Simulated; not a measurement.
# TiO₂: the dielectric function

Rutile (TiO₂), tetragonal, space group P4₂/mnm (No. 136), a = 4.592 Å and c = 2.957 Å. The run used r²SCAN, for independent particles, on a mesh of 6 × 6 × 8 k-points, with Gaussian lines of 0.17 eV full width.

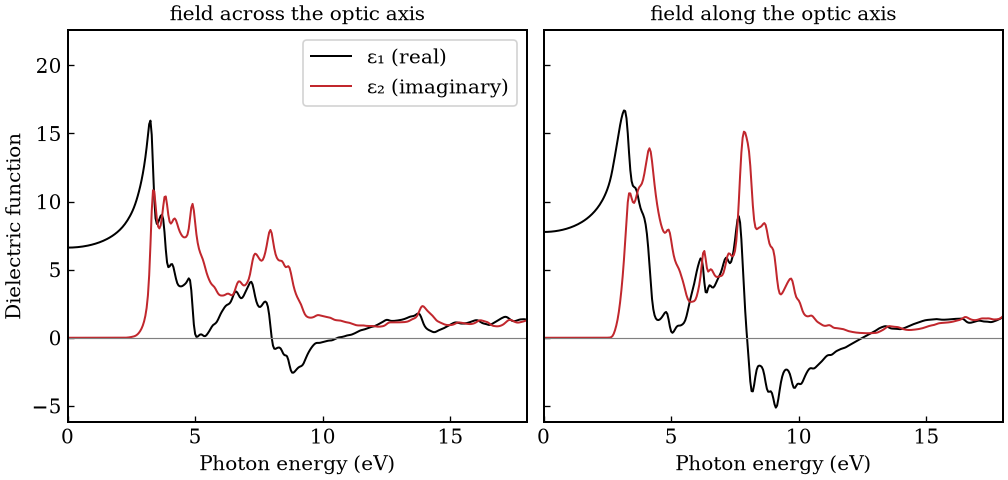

The curve of ε₁ starts from ε∞ = 6.62 with the field across the optic axis, which gives a refractive index of 2.57 for light well below the gap. ε₂ is largest at 3.4 eV (10.8) and almost as large at 3.8 eV, with further clear peaks at 4.9 and 7.9 eV. ε₁ is negative from 8.0 to 10.6 eV; at normal incidence a surface reflects 18 to 49 % of that light. With the field along the optic axis, ε₁ starts from 7.77 (an index of 2.79). ε₂ is largest at 7.8 eV, where it reaches 15.1, with further clear peaks at 4.1, 6.3 and 9.7 eV. ε₁ is negative from 8.0 to 12.5 eV; at normal incidence a surface reflects 24 to 64 % of that light. The smallest vertical gap on the mesh is 2.23 eV, yet ε₂ stays very small up to about 2.7 eV: the transitions in between are weak.

Weak waves in the curves can still stem from the k-mesh. Excitons are missing, so measured absorption is stronger near its onset. Local fields are left out too. r²SCAN as a rule gives too small a gap, so direct absorption probably starts at a higher energy in the real crystal.

Values given without a source come from calculations.

Run time: 82 s on 4 threads of Arm Neoverse N1, shared host (SCF and optical response, r2SCAN, TiO2, 6 atoms, k-mesh 5×5×8, cutoff 500 eV, dense mesh 6×6×8).
